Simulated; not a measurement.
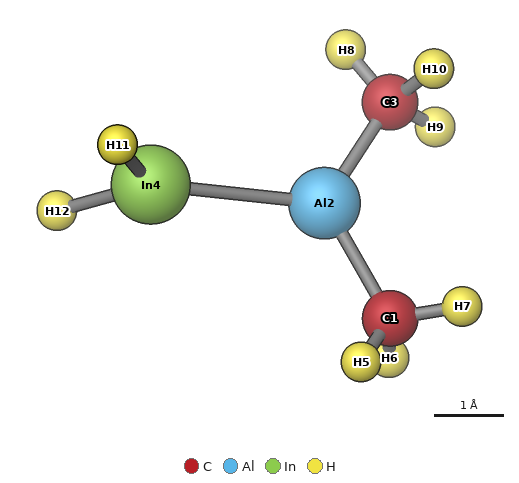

The starting structure (ball-and-stick view, seen at a tilt; atoms are numbered from 1 in the order of the input). Sticks mark near contacts. Bond lengths as drawn: Al–C 1.96 Å, Al–In 2.67 Å, C–H 1.09 to 1.10 Å and H–In 1.74 Å.

# C$_{2}$H$_{8}$AlIn: molecular dynamics (part 1 of 2)

The run: molecular dynamics of C$_{2}$H$_{8}$AlIn. Method and program: RKS r2SCAN/def2-SVP.

The geometry comes from this level: PBE0-D4/def2-TZVP. Figures and captions count atoms from 1; the log counts them from 0 in places.

**The program's output**
```
Functional definition: r2SCAN
  name "r2SCAN"
  cite "Furness, Kaplan, Ning, Perdew & Sun, J. Phys. Chem. Lett. 11, 8208 (2020) doi:10.1021/acs.jpclett.0c02405"
  cite "Furness, Kaplan, Ning, Perdew & Sun, J. Phys. Chem. Lett. 11, 9248 (2020) doi:10.1021/acs.jpclett.0c03077"
  parent r2scan
  parameter k0 = 0.174
  parameter k1 = 0.065
  parameter a1 = 4.9479
  exchange = r2scan_x(k0 = k0, k1 = k1, a1 = a1)
  correlation = r2scan_c
1289 factors; their error is unknown
mean field evaluation 1: about -13958.2363 eV, gradient 7.0e1 eV
mean field evaluation 2: about -13922.1783 eV, gradient 1.1e2 eV
mean field evaluation 4: about -13970.6973 eV, gradient 7.8e0 eV
mean field evaluation 8: about -13970.8845 eV, gradient 1.8e-1 eV
mean field evaluation 16: about -13970.8846 eV, gradient 4.0e-5 eV
mean field -13970.88455380 eV, -513.4205375465 hartree, gradient 4.0e-5 eV, S^2 0.000000; 0 other end points of the search recorded, 0 dependent functions left out
the calculation of the forces begins
reference -13970.88457017 eV, -513.4205381482 hartree; 27, 27 occupied and 85, 85 virtual orbitals, 1289 factors
md step     0: t =     0.00 fs  T =  1375.0 K  F+E_penalty+E_count = -13970.88455380 eV  E_kin = 2.132790 eV  (27 SCF iters)
these checks for a lower state are left out or cut short: starts, cluster_reference, orbital_swaps, neighbouring_geometries, increment
1289 factors; their error is unknown
mean field -13970.82283383 eV, -513.4182693793 hartree, gradient 1.7e-5 eV, S^2 0.000000; 0 other end points of the search recorded, 0 dependent functions left out
the calculation of the forces begins
reference -13970.82285016 eV, -513.4182699795 hartree; 27, 27 occupied and 85, 85 virtual orbitals, 1289 factors
md step     1: t =     0.50 fs  T =  1351.2 K  F+E_penalty+E_count = -13970.82283383 eV  E_kin = 2.095861 eV  (29 SCF iters)
[... from here on the SCF iterations and repeated set-up lines of each step are left out, up to the last step ...]
md step     2: t =     1.00 fs  T =  1286.7 K  F+E_penalty+E_count = -13970.67852850 eV  E_kin = 1.995833 eV  (28 SCF iters)
md step     3: t =     1.50 fs  T =  1180.1 K  F+E_penalty+E_count = -13970.49488868 eV  E_kin = 1.830532 eV  (29 SCF iters)
md step     4: t =     2.00 fs  T =  1140.3 K  F+E_penalty+E_count = -13970.33557558 eV  E_kin = 1.768749 eV  (28 SCF iters)
md step     5: t =     2.50 fs  T =  1027.7 K  F+E_penalty+E_count = -13970.24524506 eV  E_kin = 1.594143 eV  (27 SCF iters)
md step     6: t =     3.00 fs  T =   980.0 K  F+E_penalty+E_count = -13970.22894248 eV  E_kin = 1.520127 eV  (28 SCF iters)
md step     7: t =     3.50 fs  T =   979.8 K  F+E_penalty+E_count = -13970.25492098 eV  E_kin = 1.519743 eV  (28 SCF iters)
md step     8: t =     4.00 fs  T =   993.9 K  F+E_penalty+E_count = -13970.27794910 eV  E_kin = 1.541720 eV  (29 SCF iters)
md step     9: t =     4.50 fs  T =  1045.9 K  F+E_penalty+E_count = -13970.26619529 eV  E_kin = 1.622385 eV  (28 SCF iters)
md step    10: t =     5.00 fs  T =  1018.1 K  F+E_penalty+E_count = -13970.20373002 eV  E_kin = 1.579134 eV  (29 SCF iters)
md step    11: t =     5.50 fs  T =   939.0 K  F+E_penalty+E_count = -13970.08312474 eV  E_kin = 1.456454 eV  (29 SCF iters)
md step    12: t =     6.00 fs  T =   798.9 K  F+E_penalty+E_count = -13969.92763476 eV  E_kin = 1.239136 eV  (28 SCF iters)
md step    13: t =     6.50 fs  T =   704.6 K  F+E_penalty+E_count = -13969.77060580 eV  E_kin = 1.092938 eV  (29 SCF iters)
md step    14: t =     7.00 fs  T =   616.3 K  F+E_penalty+E_count = -13969.63219944 eV  E_kin = 0.955957 eV  (29 SCF iters)
md step    15: t =     7.50 fs  T =   569.7 K  F+E_penalty+E_count = -13969.53305186 eV  E_kin = 0.883697 eV  (28 SCF iters)
md step    16: t =     8.00 fs  T =   549.3 K  F+E_penalty+E_count = -13969.50276123 eV  E_kin = 0.852014 eV  (29 SCF iters)
md step    17: t =     8.50 fs  T =   581.9 K  F+E_penalty+E_count = -13969.55473474 eV  E_kin = 0.902654 eV  (29 SCF iters)
md step    18: t =     9.00 fs  T =   659.8 K  F+E_penalty+E_count = -13969.66840930 eV  E_kin = 1.023388 eV  (31 SCF iters)
md step    19: t =     9.50 fs  T =   769.7 K  F+E_penalty+E_count = -13969.81324339 eV  E_kin = 1.193917 eV  (29 SCF iters)
md step    20: t =    10.00 fs  T =   849.3 K  F+E_penalty+E_count = -13969.95083521 eV  E_kin = 1.317313 eV  (29 SCF iters)
md step    21: t =    10.50 fs  T =   923.8 K  F+E_penalty+E_count = -13970.03708517 eV  E_kin = 1.432965 eV  (28 SCF iters)
md step    22: t =    11.00 fs  T =   929.1 K  F+E_penalty+E_count = -13970.04553994 eV  E_kin = 1.441093 eV  (28 SCF iters)
md step    23: t =    11.50 fs  T =   862.8 K  F+E_penalty+E_count = -13969.97037995 eV  E_kin = 1.338335 eV  (28 SCF iters)
md step    24: t =    12.00 fs  T =   799.5 K  F+E_penalty+E_count = -13969.83412460 eV  E_kin = 1.240091 eV  (28 SCF iters)
md step    25: t =    12.50 fs  T =   731.2 K  F+E_penalty+E_count = -13969.69155504 eV  E_kin = 1.134198 eV  (28 SCF iters)
md step    26: t =    13.00 fs  T =   684.3 K  F+E_penalty+E_count = -13969.60107657 eV  E_kin = 1.061371 eV  (27 SCF iters)
md step    27: t =    13.50 fs  T =   737.3 K  F+E_penalty+E_count = -13969.58720779 eV  E_kin = 1.143661 eV  (29 SCF iters)
md step    28: t =    14.00 fs  T =   760.1 K  F+E_penalty+E_count = -13969.62669083 eV  E_kin = 1.179038 eV  (28 SCF iters)
md step    29: t =    14.50 fs  T =   854.1 K  F+E_penalty+E_count = -13969.68617612 eV  E_kin = 1.324821 eV  (29 SCF iters)
these checks for a lower state are left out or cut short: starts, cluster_reference, orbital_swaps, neighbouring_geometries, increment
1289 factors; their error is unknown
mean field -13969.72064852 eV, -513.3777648163 hartree, gradient 1.9e-5 eV, S^2 0.000000; 0 other end points of the search recorded, 0 dependent functions left out
the calculation of the forces begins
reference -13969.72066485 eV, -513.3777654164 hartree; 27, 27 occupied and 85, 85 virtual orbitals, 1289 factors
1289 factors; their error is unknown
mean field evaluation 256: about -13969.7554 eV, gradient 9.6e-1 eV
mean field -13969.72064852 eV, -513.3777648163 hartree, gradient 1.9e-5 eV, S^2 0.000000; 1 other end points of the search recorded, 0 dependent functions left out
the calculation of the forces begins
reference -13969.72066485 eV, -513.3777654164 hartree; 27, 27 occupied and 85, 85 virtual orbitals, 1289 factors
md step    30: t =    15.00 fs  T =   900.2 K  F+E_penalty+E_count = -13969.72064852 eV  E_kin = 1.396291 eV  (30 SCF iters)
```

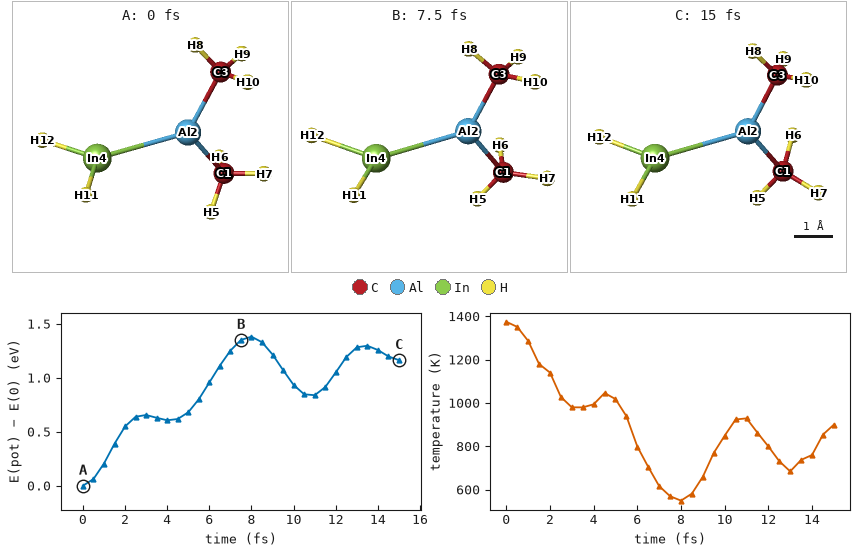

Frames of the molecular dynamics (ball-and-stick, seen at a tilt) above the curves, on which the letters mark them. The trajectory kept here has 31 frames over 15 fs. The temperature starts at 1375 K, ranges from 549 to 1375 K and averages 760 K over the second half. The potential energy ends 1.164 eV above its first value. After an unweighted best fit of the last frame on the first, the root-mean-square displacement is 0.38 Å, and H6 has moved furthest (0.83 Å).

```
Total energy: -13969.72066485 eV, -513.3777654164 hartree
Atom 0 at    -0.380264     1.799724    -0.347435 Å, force    -1.199375     2.823142     0.629339 eV/Å
Atom 1 at     0.000712     0.083337     0.122681 Å, force    -0.301033    -2.702682    -2.268619 eV/Å
Atom 2 at     1.359701    -0.257211     1.321216 Å, force    -0.802673    -1.614473     0.854537 eV/Å
Atom 3 at    -1.220981    -2.055853    -1.130473 Å, force     0.185759     0.272704    -0.192528 eV/Å
Atom 4 at    -1.380342     1.850613    -0.870189 Å, force     0.461616     0.147948     0.852182 eV/Å
Atom 5 at    -0.460190     2.073454     0.821142 Å, force    -0.411571     0.197545    -2.081837 eV/Å
Atom 6 at     0.207999     2.621140    -0.827320 Å, force     0.094485    -0.647395     0.467764 eV/Å
Atom 7 at     1.435964    -1.293665     1.640926 Å, force    -0.407885    -0.508305     0.361163 eV/Å
Atom 8 at     0.867611     0.310969     2.113209 Å, force     0.937041     0.518477     0.927425 eV/Å
Atom 9 at     2.347786    -0.078388     1.007353 Å, force     1.662518     1.408276    -0.135369 eV/Å
Atom 10 at    -0.997801    -2.908680    -2.678634 Å, force     0.279486     0.342771     0.148491 eV/Å
Atom 11 at    -2.523033    -2.981798    -0.522210 Å, force    -0.498368    -0.238006     0.437451 eV/Å
Dipole moment:     0.221893     0.513314     0.326619 e Å
```

**Trajectory as extended XYZ (Å, eV, eV/Å), 31 frames, from step=0 to step=30**
```
12
Properties=species:S:1:pos:R:3:forces:R:3 step=0 time_fs=0.0 energy=-13970.88455 temperature=1375.0
C    -0.4934    1.8844   -0.3859    0.0852  -0.3073   0.0266
Al    0.0238    0.0361    0.0184   -0.0491  -0.0744  -0.0362
C     1.5030   -0.2500    1.2745   -0.2604   0.0176  -0.1858
In   -1.2528   -2.0291   -1.1037    0.0554   0.0856   0.0479
H    -1.0411    1.9979   -1.3242   -0.1690   0.0701  -0.2656
H    -1.1454    2.2592    0.4132   -0.1789   0.1209   0.2117
H     0.3779    2.5465   -0.4143    0.2383   0.2077  -0.0001
H     1.5289   -1.2494    1.7145    0.0415  -0.2860   0.1430
H     1.4824    0.4826    2.0877    0.0156   0.2113   0.2339
H     2.4550   -0.1054    0.7484    0.2746   0.0389  -0.1278
H    -0.7701   -2.7825   -2.5994    0.0062  -0.0429  -0.0615
H    -2.6682   -2.7903   -0.4291   -0.0594  -0.0415   0.0139
12
Properties=species:S:1:pos:R:3:forces:R:3 step=1 time_fs=0.5 energy=-13970.82283 temperature=1351.2
C    -0.4850    1.8819   -0.3862   -1.3189  -0.7380   0.2970
Al    0.0222    0.0385    0.0234   -0.0770  -0.1516  -0.0868
C     1.4974   -0.2487    1.2751   -1.1811   0.0301   0.2791
In   -1.2514   -2.0293   -1.1057   -0.2156   0.0175   0.2853
H    -1.0793    1.9759   -1.3093    0.1004   0.1309  -0.0192
H    -1.1368    2.2498    0.4403    0.1305  -0.0775  -0.1769
H     0.3586    2.5341   -0.4106    1.0191   0.8574  -0.1537
H     1.5141   -1.2405    1.7191    0.0862  -0.4508   0.2078
H     1.4714    0.4872    2.0818   -0.0523   0.2571   0.3349
H     2.4249   -0.0914    0.7739    1.2826   0.1226  -0.6983
H    -0.7894   -2.7941   -2.5868    0.0588  -0.0959  -0.1910
H    -2.6857   -2.8117   -0.4219    0.1673   0.0983  -0.0783
12
Properties=species:S:1:pos:R:3:forces:R:3 step=2 time_fs=1.0 energy=-13970.67853 temperature=1286.7
C    -0.4771    1.8790   -0.3862   -2.7342  -1.2346   0.5007
Al    0.0211    0.0407    0.0286   -0.1121  -0.2232  -0.1502
C     1.4915   -0.2475    1.2753   -2.1097   0.0806   0.7647
In   -1.2501   -2.0298   -1.1076   -0.4539  -0.0485   0.4960
H    -1.1181    1.9544   -1.2943    0.4196   0.1953   0.2613
H    -1.1288    2.2386    0.4687    0.4193  -0.2362  -0.5493
H     0.3433    2.5218   -0.4092    1.7824   1.5297  -0.2900
H     1.4977   -1.2304    1.7238    0.1375  -0.6536   0.2859
H     1.4602    0.4921    2.0773   -0.1221   0.2707   0.3915
H     2.3991   -0.0771    0.7982    2.3003   0.2329  -1.2480
H    -0.8072   -2.8076   -2.5752    0.1027  -0.1411  -0.3016
H    -2.7034   -2.8338   -0.4144    0.3702   0.2282  -0.1608
12
Properties=species:S:1:pos:R:3:forces:R:3 step=3 time_fs=1.5 energy=-13970.49489 temperature=1180.1
C    -0.4697    1.8764   -0.3860   -3.9517  -1.6929   0.6359
Al    0.0199    0.0428    0.0336   -0.1448  -0.2815  -0.2226
C     1.4850   -0.2458    1.2756   -2.8951   0.0673   1.1624
In   -1.2487   -2.0302   -1.1095   -0.6569  -0.1134   0.6692
H    -1.1568    1.9326   -1.2786    0.7635   0.2688   0.5238
H    -1.1215    2.2252    0.4950    0.6593  -0.3359  -0.8532
H     0.3335    2.5131   -0.4109    2.3684   2.0896  -0.4077
H     1.4792   -1.2220    1.7277    0.1930  -0.7975   0.3466
H     1.4485    0.4975    2.0727   -0.1904   0.2848   0.4540
H     2.3788   -0.0627    0.8204    3.1716   0.3408  -1.6905
H    -0.8240   -2.8208   -2.5661    0.1378  -0.1752  -0.3875
H    -2.7206   -2.8564   -0.4082    0.5454   0.3450  -0.2304
12
Properties=species:S:1:pos:R:3:forces:R:3 step=4 time_fs=2.0 energy=-13970.33558 temperature=1140.3
C    -0.4627    1.8734   -0.3857   -4.8221  -1.9743   0.7263
Al    0.0190    0.0451    0.0385   -0.1749  -0.3432  -0.2998
C     1.4783   -0.2439    1.2763   -3.2811   0.0301   1.3920
In   -1.2472   -2.0306   -1.1114   -0.8250  -0.1643   0.8210
H    -1.1961    1.9114   -1.2599    1.1127   0.3499   0.7272
H    -1.1127    2.2114    0.5179    0.8424  -0.3871  -1.0669
H     0.3307    2.5082   -0.4147    2.6554   2.4237  -0.5127
H     1.4590   -1.2178    1.7299    0.2561  -0.8275   0.3655
H     1.4364    0.5033    2.0695   -0.2489   0.2692   0.4923
H     2.3672   -0.0472    0.8381    3.6265   0.3838  -1.8930
H    -0.8419   -2.8327   -2.5586    0.1712  -0.2072  -0.4689
H    -2.7354   -2.8797   -0.4038    0.6877   0.4468  -0.2829
12
Properties=species:S:1:pos:R:3:forces:R:3 step=5 time_fs=2.5 energy=-13970.24525 temperature=1027.7
C    -0.4565    1.8698   -0.3854   -5.2054  -1.9851   0.7648
Al    0.0180    0.0476    0.0432   -0.1908  -0.4174  -0.3768
C     1.4717   -0.2423    1.2773   -3.1770   0.0373   1.3948
In   -1.2458   -2.0311   -1.1132   -0.9624  -0.2095   0.9474
H    -1.2345    1.8910   -1.2379    1.4337   0.4342   0.8479
H    -1.1010    2.1961    0.5361    0.9501  -0.3836  -1.1672
H     0.3357    2.5069   -0.4206    2.5548   2.4426  -0.5952
H     1.4378   -1.2162    1.7317    0.3241  -0.7969   0.3526
H     1.4236    0.5070    2.0688   -0.2895   0.2512   0.5122
H     2.3656   -0.0323    0.8513    3.5592   0.3243  -1.8211
H    -0.8604   -2.8454   -2.5521    0.1989  -0.2320  -0.5354
H    -2.7488   -2.9018   -0.3993    0.8042   0.5350  -0.3241
12
Properties=species:S:1:pos:R:3:forces:R:3 step=6 time_fs=3.0 energy=-13970.22894 temperature=980.0
C    -0.4514    1.8660   -0.3851   -5.1030  -1.7626   0.7523
Al    0.0165    0.0502    0.0481   -0.1900  -0.4947  -0.4572
C     1.4654   -0.2415    1.2786   -2.6179   0.1118   1.2368
In   -1.2446   -2.0316   -1.1148   -1.0710  -0.2566   1.0363
H    -1.2683    1.8716   -1.2135    1.6810   0.5199   0.8705
H    -1.0862    2.1792    0.5482    0.9681  -0.3328  -1.1445
H     0.3456    2.5111   -0.4262    2.1274   2.1807  -0.6467
H     1.4165   -1.2171    1.7350    0.3973  -0.6997   0.3043
H     1.4110    0.5095    2.0703   -0.3136   0.2137   0.4966
H     2.3736   -0.0176    0.8608    3.0048   0.1527  -1.5193
H    -0.8788   -2.8588   -2.5477    0.2176  -0.2415  -0.5722
H    -2.7611   -2.9214   -0.3944    0.8991   0.6092  -0.3569
12
Properties=species:S:1:pos:R:3:forces:R:3 step=7 time_fs=3.5 energy=-13970.25492 temperature=979.8
C    -0.4472    1.8620   -0.3849   -4.5821  -1.3339   0.7144
Al    0.0151    0.0529    0.0530   -0.1809  -0.5744  -0.5448
C     1.4593   -0.2411    1.2796   -1.7830   0.2466   1.0771
In   -1.2434   -2.0320   -1.1164   -1.1604  -0.3165   1.0847
H    -1.2955    1.8544   -1.1864    1.8274   0.5994   0.7910
H    -1.0699    2.1602    0.5556    0.9286  -0.2462  -1.0301
H     0.3606    2.5202   -0.4316    1.4368   1.6845  -0.6575
H     1.3955   -1.2216    1.7380    0.4819  -0.5003   0.2148
H     1.3965    0.5137    2.0742   -0.3127   0.0931   0.3931
H     2.3889   -0.0013    0.8667    2.1353  -0.0966  -1.0845
H    -0.8968   -2.8724   -2.5465    0.2256  -0.2308  -0.5717
H    -2.7736   -2.9397   -0.3889    0.9834   0.6751  -0.3865
12
Properties=species:S:1:pos:R:3:forces:R:3 step=8 time_fs=4.0 energy=-13970.27795 temperature=993.9
C    -0.4440    1.8580   -0.3846   -3.7532  -0.7759   0.6802
Al    0.0137    0.0555    0.0576   -0.1715  -0.6510  -0.6422
C     1.4532   -0.2409    1.2804   -0.8912   0.4522   0.9932
In   -1.2422   -2.0325   -1.1179   -1.2322  -0.3801   1.1119
H    -1.3150    1.8407   -1.1562    1.8403   0.6622   0.6087
H    -1.0519    2.1391    0.5615    0.8573  -0.1306  -0.8578
H     0.3797    2.5332   -0.4397    0.6014   1.0472  -0.6218
H     1.3749   -1.2288    1.7379    0.5712  -0.2711   0.1224
H     1.3789    0.5185    2.0815   -0.2842  -0.1088   0.2024
H     2.4081    0.0163    0.8706    1.1795  -0.3669  -0.6302
H    -0.9128   -2.8853   -2.5467    0.2286  -0.2105  -0.5546
H    -2.7845   -2.9579   -0.3832    1.0540   0.7331  -0.4123
12
Properties=species:S:1:pos:R:3:forces:R:3 step=9 time_fs=4.5 energy=-13970.26620 temperature=1045.9
C    -0.4417    1.8536   -0.3841   -2.7690  -0.2240   0.6102
Al    0.0123    0.0582    0.0625   -0.1630  -0.7329  -0.7533
C     1.4468   -0.2408    1.2812   -0.0554   0.6611   0.9428
In   -1.2410   -2.0328   -1.1193   -1.2854  -0.4316   1.1335
H    -1.3286    1.8304   -1.1225    1.7240   0.7052   0.3353
H    -1.0307    2.1158    0.5648    0.7316   0.0191  -0.5860
H     0.3996    2.5480   -0.4508   -0.2087   0.4075  -0.5519
H     1.3551   -1.2368    1.7352    0.6551  -0.0630   0.0494
H     1.3597    0.5221    2.0902   -0.2373  -0.3061   0.0116
H     2.4294    0.0328    0.8739    0.2708  -0.6239  -0.2220
H    -0.9273   -2.8955   -2.5472    0.2339  -0.1917  -0.5425
H    -2.7920   -2.9758   -0.3804    1.1034   0.7804  -0.4271
12
Properties=species:S:1:pos:R:3:forces:R:3 step=10 time_fs=5.0 energy=-13970.20373 temperature=1018.1
C    -0.4399    1.8491   -0.3840   -1.6880   0.2691   0.4628
Al    0.0107    0.0607    0.0679   -0.1471  -0.8213  -0.8697
C     1.4406   -0.2406    1.2829    0.6856   0.8139   0.8855
In   -1.2400   -2.0334   -1.1206   -1.3189  -0.4768   1.1353
H    -1.3373    1.8214   -1.0882    1.5085   0.7407   0.0039
H    -1.0061    2.0925    0.5641    0.5390   0.1973  -0.1887
H     0.4213    2.5632   -0.4630   -0.9503  -0.1928  -0.4662
H     1.3366   -1.2458    1.7307    0.7331   0.1419  -0.0094
H     1.3386    0.5245    2.0982   -0.1729  -0.4660  -0.1369
H     2.4523    0.0482    0.8761   -0.5606  -0.8547   0.1351
H    -0.9399   -2.9038   -2.5494    0.2386  -0.1666  -0.5212
H    -2.7964   -2.9920   -0.3816    1.1329   0.8152  -0.4306
12
Properties=species:S:1:pos:R:3:forces:R:3 step=11 time_fs=5.5 energy=-13970.08312 temperature=939.0
C    -0.4382    1.8452   -0.3845   -0.6316   0.6610   0.3178
Al    0.0093    0.0630    0.0734   -0.1341  -0.8952  -0.9879
C     1.4344   -0.2403    1.2854    1.2967   0.9632   0.8953
In   -1.2392   -2.0342   -1.1219   -1.3342  -0.5317   1.1031
H    -1.3416    1.8120   -1.0557    1.2097   0.7786  -0.3556
H    -0.9804    2.0724    0.5626    0.3319   0.3664   0.2412
H     0.4427    2.5787   -0.4747   -1.5652  -0.7015  -0.3848
H     1.3205   -1.2547    1.7262    0.8005   0.3347  -0.0505
H     1.3166    0.5286    2.1068   -0.0964  -0.6466  -0.3016
H     2.4749    0.0627    0.8787   -1.2644  -1.0474   0.4224
H    -0.9509   -2.9133   -2.5538    0.2389  -0.1236  -0.4723
H    -2.7978   -3.0071   -0.3848    1.1483   0.8420  -0.4272
```

Timing: the run behind this (12 atoms in its input) took 24 s (wall time) on 4 threads of AMD EPYC 9R45. Launch command: `dft run in.yaml --threads 4 --pin off --events-out ev --progress --plain --max-ram 10444MiB`. The host was shared, so the time is rough. The program was a development build.
